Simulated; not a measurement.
# ZrO₂: n-type power factor against doping

ZrO₂ in the cubic space group Fm3̄m; a = 5.070 Å, at 300 K. Bands from Quantum ESPRESSO (PBE, 20 × 20 × 20 k-points) were interpolated to a fine mesh. The Boltzmann equation is solved for rigid bands with a constant relaxation time τ.

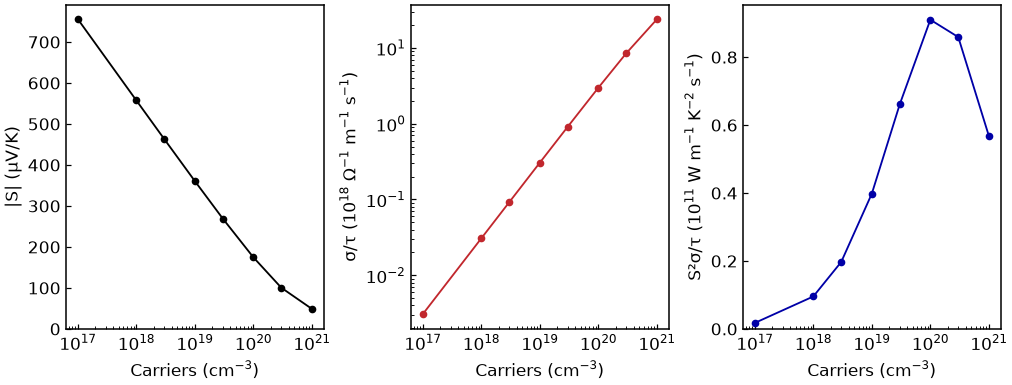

|S| falls with doping while the conductivity rises, so their combination S²σ has a best doping. Of the dopings shown, 10²⁰ cm⁻³ gives the largest S²σ/τ, 9.10 × 10¹⁰ W m⁻¹ K⁻² s⁻¹, with |S| = 175 µV/K. To turn this into a power factor one needs τ, which these bands don't give: with τ = 10 fs it would be 9.1 µW cm⁻¹ K⁻². Dopants may not dissolve in such amounts. Spin–orbit coupling is left out. Pure ZrO₂ takes this form only at high temperature.

Values given without a source come from calculations.

Wall times in the study that this comes from, which may hold more runs than are used here (Quantum ESPRESSO's pw.x, PBE, ZrO2, 3 atoms, cutoff 84 Ry), all on 8 MPI ranks of Intel Xeon 6975P-C (Granite Rapids), shared host:

| run | k-mesh | dense mesh | runs | wall time |
| --- | --- | --- | --- | --- |
| SCF | 6×6×6 | – | 1 | 2.3 s |
| SCF | 8×8×8 | – | 1 | 4.2 s |
| states at fixed density | 20×20×20 | 20×20×20 | 1 | 8.5 s |
| bands at fixed density | – | – | 3 | 2.1 to 9.4 s each |

Each time is that of one step. Some steps read the files of earlier runs, which need not all be listed here.

[This study's Quantum ESPRESSO runs used version 7.5.]
